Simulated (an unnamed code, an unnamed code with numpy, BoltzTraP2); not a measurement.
## BP: deformation potentials from strained cells

What does a small strain do to the gap and valleys of BP?

Calculated with the unnamed code; DFT LDA, scalar-relativistic, plane waves, PAW.

### 1. The starting structure

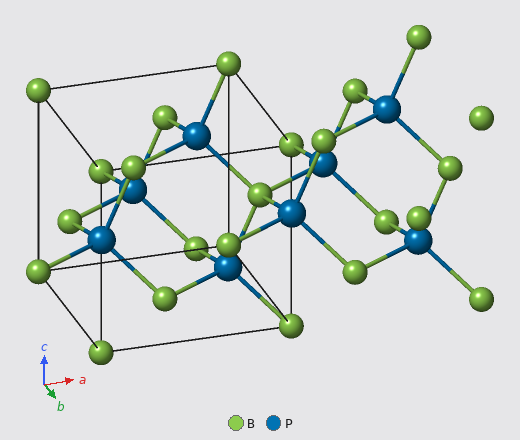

The cell as given, from a free direction (boron green, phosphorus blue). 2×1×1 cells are drawn. This picture shows the conventional cell, with its axes. Bonds to atoms that aren't drawn are left out. Some periodic images of atoms are drawn too.

### 2. The cell as tabulated

The cell keeps its given size, so that the results do not carry the functional's error in volume. Symmetry or small forces leave the ions in place.

input.yaml reads:

```yaml
crystal:
  lattice:
    - [0.0, 2.269, 2.269]
    - [2.269, 0.0, 2.269]
    - [2.269, 2.269, 0.0]
  atoms:
    - { symbol: B, position: [0.0, 0.0, 0.0] }
    - { symbol: P, position: [0.75, 0.75, 0.75] }
kpoints:
  mp_grid: { grid: [10, 10, 10] }
hamiltonian:
  xc: lda
scf:
  occupations: { method: gaussian, width: 0.02 }
output:
  forces: true
  stress: true
  eigenvalues: true
  populations: true
  write_density: true
  write_potential: true
  elf: true
  volumetric_format: npy
```

On the command line:

```
$ dft run input.yaml --threads 2 --pin off --max-ram 5120MiB --backend cpu --events-out ev --progress --plain --runs-dir out
```

Numbers of over 12 decimals in the logs are rounded to 6 here.

Output:

```text
Engine: dft, aarch64-unknown-linux-gnu
Pseudopotentials: kind: paw
Pseudopotential: B, paw, valence charge 3, recommended cutoff 420 eV (normal), B.paw
Pseudopotential: P, paw, valence charge 5, recommended cutoff 420 eV (normal), P.paw
Functional definition: SPW92
  exchange = slater_x
  correlation = pw_c
Crystal: 2 atoms, lattice volume = 23.363 Å³
Basis set: ecut = 420 eV, 459 PW (Γ)
[...]
k-point 1: bands = ["-6.1602", "7.7645", "8.7624", "8.7624", "12.8361", "12.8361", "12.8540", "16.9163"]
  k-point 2: bands = ["-5.6275", "5.4335", "8.2064", "8.2064", "13.0503", "13.5479", "13.5479", "18.0341"]
  k-point 46: bands = ["-1.2641", "1.0461", "3.5165", "3.6783", "13.5905", "14.3669", "17.2449", "17.6257"]
--- Löwdin populations: 2 sites ---
  site symbol       q [e]
     0      B      3.6820
     1      P      4.2570
  spilling = 0.007613 (of n_electrons = 8.000000)
[key lines of the parts left out:]
SCF converged after 6 iterations
Free energy (F): -876.625534 eV
Fermi energy:    9.648945 eV
P = ⅓ Tr σ = -5.2263 GPa (-52.263 kbar)
```

Elapsed: 1.1 s, on 2 threads of Arm Neoverse V1, shared host; peak memory 0.27 GiB; 2 s of CPU time.

This step gave:

| Item | Value |
| --- | --- |
| free energy | -876.6255 eV |
| pressure | -5.226 GPa |
| energy per atom | -438.3128 eV |
| volume per atom | 11.68 Å³ |
| VBM k | 0, 0, 0 |
| CBM k | 0, 0.4, 0.4 |
| gap on the ground-state mesh | 1.187 eV |
| direct gap on the ground-state mesh | 3.376 eV |

At this level the gap is 1.19 eV on the k-mesh of the self-consistent run, which can miss the band edges.

### 3. Curvature at the band edges

Central differences along 13 directions give the curvature at each extremum. Two step lengths are used, which the caption names.

input.yaml, the sections that differ from step 2:

```yaml
scf:
  occupations: { method: gaussian, width: 0.01 }
  n_extra_bands: 8
output:
  eigenvalues: true
  eigenstates:
    kpoints:
      - [0.0, 0.41258618, 0.41258618]
      - [0.0, 0.415475161, 0.415475161]
      - [0.002888981, 0.41258618, 0.415475161]
      - [0.002888981, 0.415475161, 0.41258618]
      - [0.002042818, 0.414628998, 0.416671815]
      - [-0.002042818, 0.414628998, 0.41258618]
      - [0.002042818, 0.416671815, 0.414628998]
      - [-0.002042818, 0.41258618, 0.414628998]
      [... 98 more points cut here ...]
checkpoint:
  read: start.run
  write: ck
  compress: false
  write_wavefunctions: false
  write_every: 100000
# crystal, kpoints, hamiltonian: as in step 2
```

Output:

```text
[...]
Crystal: 2 atoms, lattice volume = 23.363 Å³
Basis set: ecut = 420 eV, 459 PW (Γ)
Bands: 12, of which v1, the nominal top of the filled ones, is band 4 counted from 1 (3 counted from 0)
Symmetry: 24 space group operations
[...]
k-points: 47 of 1000 (time reversal used)
[...]
Fermi energy:    9.649030 eV
[...]
--- Band table (eV; the first three rows and the last of 47) ---
  k-point 0: bands = [-6.3400, 9.0554, 9.0554, 9.0554, 12.4317, 12.4317, 12.4317, 16.4057, ... 4 higher]
  k-point 1: bands = [-6.1602, 7.7645, 8.7624, 8.7624, 12.8361, 12.8361, 12.8540, 16.9163, ... 4 higher]
  k-point 2: bands = [-5.6275, 5.4335, 8.2064, 8.2064, 13.0503, 13.5479, 13.5479, 18.0341, ... 4 higher]
  k-point 46: bands = [-1.2641, 1.0461, 3.5165, 3.6783, 13.5905, 14.3669, 17.2449, 17.6257, ... 4 higher]
[key lines of the parts left out:]
SCF converged after 3 iterations
Free energy (F): -876.625534 eV
```

Run time: 2.1 s. Hardware: 2 threads; peak memory 0.26 GiB.

This step gave:

```
gap                             : 1.183 eV
least direct gap at the extrema : 3.376 eV
```

Principal masses from central differences at 0.008 and 0.03 1/Å; none where several bands meet, where no mass tensor could be fitted or where the gap at the point is too small for a parabola. Band extrema:

```csv
band,point,k1,k2,k3,valleys in the zone,degeneracy,E - E_VBM (eV),direct gap there (eV),m1 (m_e),m2 (m_e),m3 (m_e),DOS mass of one valley (m_e),conductivity mass (m_e),non-parabolicity (1/eV)
conduction,Γ-X 0.83,0,0.4126,0.4126,6,1,1.183,5.115,0.225,0.225,1.23,0.396,0.309,-
valence,Γ,0,0,0,1,3,0,3.376,-,-,-,-,-,-
```

The refined gap is 1.183 eV, 4 meV under the value on the ground-state mesh, which misses an extremum. The valence top is threefold here, which spin–orbit coupling would split.

### 4. Strained cell: uniform, +0.5 %

Uniform scaling of the cell gives the volume potentials and the stiffness against it.

The cell differs from the one that the last finished run ended in (a 3.209 → 3.225 Å, b 3.209 → 3.225 Å, c 3.209 → 3.225 Å).

input.yaml reads:

```yaml
crystal:
  lattice:
    - [0.0, 2.280345, 2.280345]
    - [2.280345, 0.0, 2.280345]
    - [2.280345, 2.280345, 0.0]
  atoms:
    - { symbol: B, position: [0.0, 0.0, 0.0] }
    - { symbol: P, position: [0.75, 0.75, 0.75] }
kpoints:
  mp_grid: { grid: [8, 8, 8] }
hamiltonian:
  xc: lda
scf:
  occupations: { method: gaussian, width: 0.01 }
  n_extra_bands: 8
output:
  forces: true
  stress: true
  eigenvalues: true
  eigenstates:
    kpoints:
      - [0.0, 0.41258618, 0.41258618]
      - [0.41258618, 0.0, 0.41258618]
      - [0.41258618, 0.41258618, 0.0]
      - [0.0, 0.0, 0.0]
  write_potential: true
  volumetric_format: npy
```

Output:

```text
[...]
Crystal: 2 atoms, lattice volume = 23.715 Å³
Basis set: ecut = 420 eV, 459 PW (Γ)
Bands: 12, of which v1, the nominal top of the filled ones, is band 4 counted from 1 (3 counted from 0)
[... 1 set-up line as in the run before ...]
[...]
k-points: 29 of 512 (time reversal used)
[...]
--- Band table (eV; the first three rows and the last of 29) ---
  k-point 0: bands = [-6.4102, 8.8544, 8.8544, 8.8544, 12.2077, 12.2077, 12.2077, 15.9780, ... 4 higher]
  k-point 1: bands = [-6.1331, 7.0287, 8.4339, 8.4339, 12.7032, 12.7867, 12.7867, 16.7702, ... 4 higher]
  k-point 2: bands = [-5.3205, 4.0774, 7.7559, 7.7559, 12.7475, 13.5457, 13.5457, 18.1965, ... 4 higher]
  k-point 28: bands = [-1.3938, 0.9778, 3.2501, 3.4498, 14.0873, 15.4709, 15.9126, 16.2026, ... 4 higher]
[key lines of the parts left out:]
SCF converged after 6 iterations
Free energy (F): -876.609632 eV
Fermi energy:    9.470171 eV
P = ⅓ Tr σ = -7.4749 GPa (-74.749 kbar)
```

The job ended after 0.88 s (2 threads; peak memory 0.25 GiB; 1.6 s of CPU time).

From the run's Fermi level; bands 1 to 4 are filled. Levels at the listed points:

```csv
k1,k2,k3,band 2 (eV),band 3 (eV),band 4 (eV),band 5 (eV),band 6 (eV),band 7 (eV)
0,0.4126,0.4126,-7.854,-4.497,-4.497,0.5851,1.535,10.34
0.4126,0,0.4126,-7.854,-4.497,-4.497,0.5851,1.535,10.34
0.4126,0.4126,0,-7.854,-4.497,-4.497,0.5851,1.535,10.34
0,0,0,-0.6158,-0.6158,-0.6158,2.738,2.738,2.738
```

The pressure is -7.47 GPa.

The run ends at a pressure of -7.47 GPa.

### 5. Strained cell: uniform, -0.5 %

The same strain reversed: the difference of the two runs gives the linear term.

The cell differs from the one that the last finished run ended in (a 3.225 → 3.193 Å, b 3.225 → 3.193 Å, c 3.225 → 3.193 Å).

Edit input.yaml of step 4 so:

```diff
@@ -2,5 +2,5 @@
   lattice:
-    - [0.0, 2.280345, 2.280345]
-    - [2.280345, 0.0, 2.280345]
-    - [2.280345, 2.280345, 0.0]
+    - [0.0, 2.257655, 2.257655]
+    - [2.257655, 0.0, 2.257655]
+    - [2.257655, 2.257655, 0.0]
   atoms:
```

Output:

```text
[...]
Crystal: 2 atoms, lattice volume = 23.015 Å³
Basis set: ecut = 420 eV, 459 PW (Γ)
Bands: 12, of which v1, the nominal top of the filled ones, is band 4 counted from 1 (3 counted from 0)
[... 1 set-up line as in the run before ...]
[...]
k-points: 29 of 512 (time reversal used)
[...]
--- Band table (eV; the first three rows and the last of 29) ---
  k-point 0: bands = [-6.2675, 9.2615, 9.2615, 9.2615, 12.6609, 12.6609, 12.6609, 16.8417, ... 4 higher]
  k-point 1: bands = [-5.9835, 7.4055, 8.8304, 8.8304, 13.2002, 13.2548, 13.2548, 17.5841, ... 4 higher]
  k-point 2: bands = [-5.1494, 4.3950, 8.1380, 8.1380, 13.3020, 14.0172, 14.0172, 18.8798, ... 4 higher]
  k-point 28: bands = [-1.0702, 1.2638, 3.4871, 3.6857, 14.4915, 15.9481, 16.5046, 16.7865, ... 4 higher]
[key lines of the parts left out:]
SCF converged after 6 iterations
Free energy (F): -876.632375 eV
Fermi energy:    9.861915 eV
P = ⅓ Tr σ = -2.7995 GPa (-27.995 kbar)
```

It took 0.88 s on 2 threads; peak memory 0.25 GiB.

From the run's Fermi level; bands 1 to 4 are filled. Levels at the listed points:

```csv
k1,k2,k3,band 2 (eV),band 3 (eV),band 4 (eV),band 5 (eV),band 6 (eV),band 7 (eV)
0,0.4126,0.4126,-7.936,-4.584,-4.584,0.5642,1.518,10.6
0.4126,0,0.4126,-7.936,-4.584,-4.584,0.5642,1.518,10.6
0.4126,0.4126,0,-7.936,-4.584,-4.584,0.5642,1.518,10.6
0,0,0,-0.6004,-0.6004,-0.6004,2.799,2.799,2.799
```

The pressure is -2.80 GPa.

The run ends at a pressure of -2.80 GPa.

### 6. Strained cell: along z, +0.5 %

A stretch along z lowers the symmetry: it can split degenerate edges and shift valleys on the z axis against those on x and y.

The cell differs from the one that the last finished run ended in (a 3.193 → 3.217 Å, b 3.193 → 3.217 Å, c 3.193 → 3.209 Å).

Edit input.yaml of step 5 so:

```diff
@@ -2,5 +2,5 @@
   lattice:
-    - [0.0, 2.257655, 2.257655]
-    - [2.257655, 0.0, 2.257655]
-    - [2.257655, 2.257655, 0.0]
+    - [0.0, 2.269, 2.280345]
+    - [2.269, 0.0, 2.280345]
+    - [2.269, 2.269, 0.0]
   atoms:
```

Output:

```text
[...]
Crystal: 2 atoms, lattice volume = 23.480 Å³
Basis set: ecut = 420 eV, 459 PW (Γ)
Bands: 12, of which v1, the nominal top of the filled ones, is band 4 counted from 1 (3 counted from 0)
Symmetry: 8 space group operations
[...]
k-points: 59 of 512 (time reversal used)
[...]
--- Band table (eV; the first three rows and the last of 59) ---
  k-point 0: bands = [-6.3631, 8.9563, 9.0051, 9.0051, 12.3481, 12.3481, 12.3756, 16.2628, ... 4 higher]
  k-point 1: bands = [-6.0837, 7.1530, 8.5462, 8.5837, 12.8609, 12.9344, 12.9544, 17.0387, ... 4 higher]
  k-point 2: bands = [-5.2640, 4.1823, 7.8573, 7.9068, 12.9285, 13.6965, 13.7081, 18.4232, ... 4 higher]
  k-point 58: bands = [-1.5961, 0.4973, 4.9360, 4.9360, 10.3362, 10.5864, 20.8833, 20.8833, ... 4 higher]
[key lines of the parts left out:]
SCF converged after 6 iterations
Free energy (F): -876.619207 eV
Fermi energy:    9.597040 eV
P = ⅓ Tr σ = -5.9811 GPa (-59.811 kbar)
```

The job ended after 1.4 s (2 threads; peak memory 0.27 GiB; 2.6 s of CPU time).

From the run's Fermi level; bands 1 to 4 are filled. Levels at the listed points:

```csv
k1,k2,k3,band 2 (eV),band 3 (eV),band 4 (eV),band 5 (eV),band 6 (eV),band 7 (eV)
0,0.4126,0.4126,-7.861,-4.545,-4.534,0.5595,1.515,10.36
0.4126,0,0.4126,-7.861,-4.545,-4.534,0.5595,1.515,10.36
0.4126,0.4126,0,-7.915,-4.49,-4.49,0.6233,1.566,10.43
0,0,0,-0.6407,-0.592,-0.592,2.751,2.751,2.779
```

The run ends at a pressure of -5.98 GPa.

### 7. Strained cell: along z, -0.5 %

The opposite sign, so that central differences cancel the even orders.

The cell differs from the one that the last finished run ended in (a 3.217 → 3.201 Å, b 3.217 → 3.201 Å, γ 59.8 → 60.2°).

Edit input.yaml of step 6 so:

```diff
@@ -2,4 +2,4 @@
   lattice:
-    - [0.0, 2.269, 2.280345]
-    - [2.269, 0.0, 2.280345]
+    - [0.0, 2.269, 2.257655]
+    - [2.269, 0.0, 2.257655]
     - [2.269, 2.269, 0.0]
```

Output:

```text
[...]
Crystal: 2 atoms, lattice volume = 23.246 Å³
Basis set: ecut = 420 eV, 459 PW (Γ)
Bands: 12, of which v1, the nominal top of the filled ones, is band 4 counted from 1 (3 counted from 0)
[... 1 set-up line as in the run before ...]
[...]
k-points: 59 of 512 (time reversal used)
[...]
--- Band table (eV; the first three rows and the last of 59) ---
  k-point 0: bands = [-6.3156, 9.1083, 9.1083, 9.1569, 12.4898, 12.5175, 12.5175, 16.5508, ... 4 higher]
  k-point 1: bands = [-6.0339, 7.2786, 8.6781, 8.7160, 13.0243, 13.0991, 13.1039, 17.3100, ... 4 higher]
  k-point 2: bands = [-5.2070, 4.2882, 7.9846, 8.0342, 13.1133, 13.8513, 13.8677, 18.6510, ... 4 higher]
  k-point 58: bands = [-1.4316, 0.6426, 4.9670, 4.9670, 10.3804, 10.6215, 21.1067, 21.1067, ... 4 higher]
[key lines of the parts left out:]
SCF converged after 6 iterations
Free energy (F): -876.626797 eV
Fermi energy:    9.724792 eV
P = ⅓ Tr σ = -4.4231 GPa (-44.231 kbar)
```

Wall time 1.3 s (2 threads); peak memory 0.27 GiB; 2.5 s of CPU time.

From the run's Fermi level; bands 1 to 4 are filled. Levels at the listed points:

```csv
k1,k2,k3,band 2 (eV),band 3 (eV),band 4 (eV),band 5 (eV),band 6 (eV),band 7 (eV)
0,0.4126,0.4126,-7.922,-4.538,-4.527,0.5982,1.546,10.45
0.4126,0,0.4126,-7.922,-4.538,-4.527,0.5982,1.546,10.45
0.4126,0.4126,0,-7.867,-4.583,-4.583,0.5336,1.494,10.51
0,0,0,-0.6165,-0.6165,-0.5678,2.765,2.793,2.793
```

The run ends at a pressure of -4.42 GPa.

### 8. Strained cell: shear along [111], +0.5 %

A shear along [111] gives the trigonal potential and C44. The ions follow it, since the sublattices can shift against each other.

The cell differs from the one that the last finished run ended in (a 3.201 → 3.225 Å, b 3.201 → 3.225 Å, c 3.209 → 3.225 Å, α 59.9 → 59.3°, β 59.9 → 59.3°, γ 60.2 → 59.3°).

Edit input.yaml of step 7 so:

```diff
@@ -2,5 +2,5 @@
   lattice:
-    - [0.0, 2.269, 2.257655]
-    - [2.269, 0.0, 2.257655]
-    - [2.269, 2.269, 0.0]
+    - [0.02269, 2.280345, 2.280345]
+    - [2.280345, 0.02269, 2.280345]
+    - [2.280345, 2.280345, 0.02269]
   atoms:
@@ -27 +27,5 @@
   volumetric_format: npy
+relax:
+  adjacent_minimum: "off"
+  f_tol: 0.002
+  max_steps: 30
```

Output:

```text
[...]
k-point 64: bands = [-3.1308, 0.0342, 7.4151, 7.4151, 13.0264, 13.8105, 13.8105, 19.0822, ... 4 higher]
--- Relaxed structure (4 steps of the walk, 4 accepted, 0 SCFs on fresh bases) ---
  F+E_penalty+E_count = -876.61968155 eV   max|allowed force component| = 1.926e-4 eV/Å
  atoms:
    - { symbol: B, position: [-0.000378787, -0.000378787, -0.000378787] }
    - { symbol: P, position: [0.750379, 0.750379, 0.750379] }
[key lines of the parts left out:]
SCF converged after 3 iterations
Free energy (F): -876.619682 eV
Fermi energy:    9.682998 eV
P = ⅓ Tr σ = -5.1748 GPa (-51.748 kbar)
```

It took 4.3 s on 2 threads; peak memory 0.29 GiB.

From the run's Fermi level; bands 1 to 4 are filled. Levels at the listed points:

```csv
k1,k2,k3,band 2 (eV),band 3 (eV),band 4 (eV),band 5 (eV),band 6 (eV),band 7 (eV)
0,0.4126,0.4126,-7.912,-4.637,-4.477,0.5475,1.521,10.42
0.4126,0,0.4126,-7.912,-4.637,-4.477,0.5475,1.521,10.42
0.4126,0.4126,0,-7.912,-4.637,-4.477,0.5475,1.521,10.42
0,0,0,-0.7076,-0.5848,-0.5848,2.571,2.836,2.836
```

### 9. Strained cell: shear along [111], -0.5 %

The opposite sign, so that central differences cancel the even orders.

The cell differs from the one that the last finished run ended in (a 3.225 → 3.193 Å, b 3.225 → 3.193 Å, c 3.225 → 3.193 Å, α 59.3 → 60.7°, β 59.3 → 60.7°, γ 59.3 → 60.7°).

Edit input.yaml of step 8 so:

```diff
@@ -2,5 +2,5 @@
   lattice:
-    - [0.02269, 2.280345, 2.280345]
-    - [2.280345, 0.02269, 2.280345]
-    - [2.280345, 2.280345, 0.02269]
+    - [-0.02269, 2.257655, 2.257655]
+    - [2.257655, -0.02269, 2.257655]
+    - [2.257655, 2.257655, -0.02269]
   atoms:
```

Output:

```text
[...]
Crystal: 2 atoms, lattice volume = 23.362 Å³
Basis set: ecut = 420 eV, 459 PW (Γ)
Bands: 12, of which v1, the nominal top of the filled ones, is band 4 counted from 1 (3 counted from 0)
Symmetry: 6 space group operations
[...]
k-points: 65 of 512 (time reversal used)
[...]
k-point 64: bands = [-2.8889, 0.0625, 7.2046, 7.2046, 12.6148, 13.6401, 13.6401, 18.8588, ... 4 higher]
--- Relaxed structure (4 steps of the walk, 4 accepted, 0 SCFs on fresh bases) ---
  F+E_penalty+E_count = -876.61965296 eV   max|allowed force component| = 2.911e-4 eV/Å
  atoms:
    - { symbol: B, position: [0.000418623, 0.000418623, 0.000418623] }
    - { symbol: P, position: [0.749581, 0.749581, 0.749581] }
[key lines of the parts left out:]
SCF converged after 3 iterations
Free energy (F): -876.619653 eV
Fermi energy:    9.701770 eV
P = ⅓ Tr σ = -5.1756 GPa (-51.756 kbar)
```

Wall time 4.5 s (2 threads); peak memory 0.29 GiB.

From the run's Fermi level; bands 1 to 4 are filled. Levels at the listed points:

```csv
k1,k2,k3,band 2 (eV),band 3 (eV),band 4 (eV),band 5 (eV),band 6 (eV),band 7 (eV)
0,0.4126,0.4126,-7.931,-4.658,-4.493,0.5281,1.502,10.4
0.4126,0,0.4126,-7.931,-4.658,-4.493,0.5281,1.502,10.4
0.4126,0.4126,0,-7.931,-4.658,-4.493,0.5281,1.502,10.4
0,0,0,-0.684,-0.684,-0.5656,2.649,2.649,2.886
```

The relaxation ends 0.2 meV an atom lower, with a largest force component of 2.9e-4 eV/Å.

### 10. Deformation potentials

Levels of different cells share no zero. Differences between bands need none; single edges are taken against the potential at the nuclei.

This step: DFT LDA, scalar-relativistic, plane waves, PAW (unnamed code with numpy post-processing).

Numbers from this step:

* bulk modulus: 155.8 GPa
* conduction volume potential: 2.936 eV, from the electrostatic potential at the nuclei
* valence volume potential: 1.728 eV, from the electrostatic potential at the nuclei
* C11: 333.6 GPa
* C12: 66.9 GPa
* C44: 183.2 GPa
* shear deformation potential b: -3.246 eV (Bir-Pikus, valence band at Γ)
* shear deformation potential d: -4.641 eV (Bir-Pikus, valence band at Γ)
* Ξu of the Δ valleys: 12.84 eV, Herring-Vogt Xi_u of that conduction valley
* volume deformation potential of the gap: 1.208 eV, dE_gap/dlnV
* pressure coefficient of the gap: -7.8 meV/GPa

Central differences at +-0.005; hydro per unit volume strain; trig: xy = yz = xz; mean over a degenerate set; potential at the nuclei: smooth potential under a Gaussian of 0.2 Å, mean over atoms; neither reference gives absolute potentials. Deformation, by row:

```csv
strain,band,point,kx (Å⁻¹),ky (Å⁻¹),kz (Å⁻¹),"dE/d(strain), from the electrostatic potential at the nuclei (eV)",the same from the deepest semicore band (eV),lowest branch less the mean (eV),highest branch less the mean (eV)
hydro,conduction,Γ-X 0.83,1.143,0,0,2.936,-,-,-
hydro,valence,Γ,0,0,0,1.728,-,0,0
zz,conduction,Γ-X 0.83,1.143,0,0,-1.333,-,-,-
zz,conduction,Γ-X 0.83,0,0,1.143,11.5,-,-,-
zz,valence,Γ,0,0,0,1.736,-,-6.492,3.246
trig,conduction,Γ-X 0.83,1.143,0,0,0.057,-,-,-
trig,valence,Γ,0,0,0,0.001,-,-16.08,8.039
```

One per cent more volume, by uniform scaling, moves the gap of 1.18 eV by +12 meV.

### 11. Results

| Item | Value |
| --- | --- |
| bulk modulus | 155.8 GPa |
| conduction volume potential | 2.936 eV, from the electrostatic potential at the nuclei |
| valence volume potential | 1.728 eV, from the electrostatic potential at the nuclei |
| C11 | 333.6 GPa |
| C12 | 66.9 GPa |
| C44 | 183.2 GPa |
| shear deformation potential b | -3.246 eV (Bir-Pikus, valence band at Γ) |
| shear deformation potential d | -4.641 eV (Bir-Pikus, valence band at Γ) |
| Ξu of the Δ valleys | 12.84 eV, Herring-Vogt Xi_u of that conduction valley |
| volume deformation potential of the gap | 1.208 eV, dE_gap/dlnV |
| pressure coefficient of the gap | -7.8 meV/GPa |

**Reading.** The gap changes by 1.21 eV per unit of uniform volume strain, and by -8 meV per GPa of hydrostatic pressure. Uniform shrinking of the cell narrows the gap. A stretch along a cube axis splits the equivalent conduction valleys, which repopulates them and changes the conductivity mass. Differences between bands need no reference. Shifts of a single edge depend on the reference, and the one used here is not absolute. The cell is held at the given size, where this functional leaves a pressure of -5.2 GPa; gaps, masses and elastic constants belong to that cell. Without spin–orbit coupling the valence top is threefold; the coupling would split off one band and change the heavy-hole masses.

[Launcher and loader lines and one remark on files are left out of these logs.]

[Logs are printed without paths, hosts, clocks, repeated set-up lines and the standing remarks that a program may print on its own settings, such as how far it seeks lower states.]

[Hosts, paths, dates, database ids (printed as entryN), source tags and the programs' standing remarks are cut or masked in the printed files.]
